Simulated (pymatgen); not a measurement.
# K₂LiGaF₆: X-ray and neutron lines compared

K₂LiGaF₆ (space group Fm3̄m, No. 225); a = 8.108 Å (computed by DFT). The two patterns below are simulations from the same structure, for Co Kα₁ radiation (1.7890 Å) and neutrons of 1.909 Å (without magnetic scattering). The axis Q = 4π sin θ/λ doesn’t depend on the wavelength, so lines of the same planes stand at the same place.

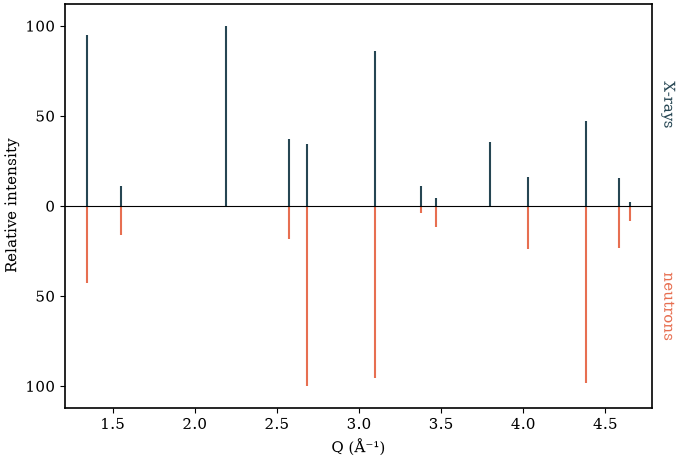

In the range that both cover, (220) (d = 2.867 Å) is the strongest line with X-rays and (222) (d = 2.341 Å) with neutrons. (222) goes from 34 % with X-rays to 100 % with neutrons. (220) goes from 100 % with X-rays to 1 % with neutrons. X-rays scatter from electrons, so Ga with 31 of them outweighs Li with 3, and the atoms' scattering falls off towards high Q. Neutrons scatter from nuclei, without such a fall-off, and with scattering lengths that have nothing to do with the number of electrons: 7.3 fm for Ga, 3.7 fm for K, 5.7 fm for F and −1.9 fm for Li. The negative sign of Li means a phase opposite to that of the other nuclei. The X-ray pattern was computed with the atoms at rest, the neutron pattern with B factors of 0.9 to 1.2 Å². Both patterns are scaled to their strongest line in the range shown; lines under about 0.5 % are missing. The structure is taken as given: this run doesn't tell whether it is the form that the compound takes at room conditions.

Measured cost of the runs behind these results (pymatgen, K2LiGaF6), all on 1 thread of Arm Neoverse V2, shared host:

| run | wall time |
| --- | --- |
| X-ray powder pattern | 1.6 s |
| neutron powder pattern | 1.5 s |
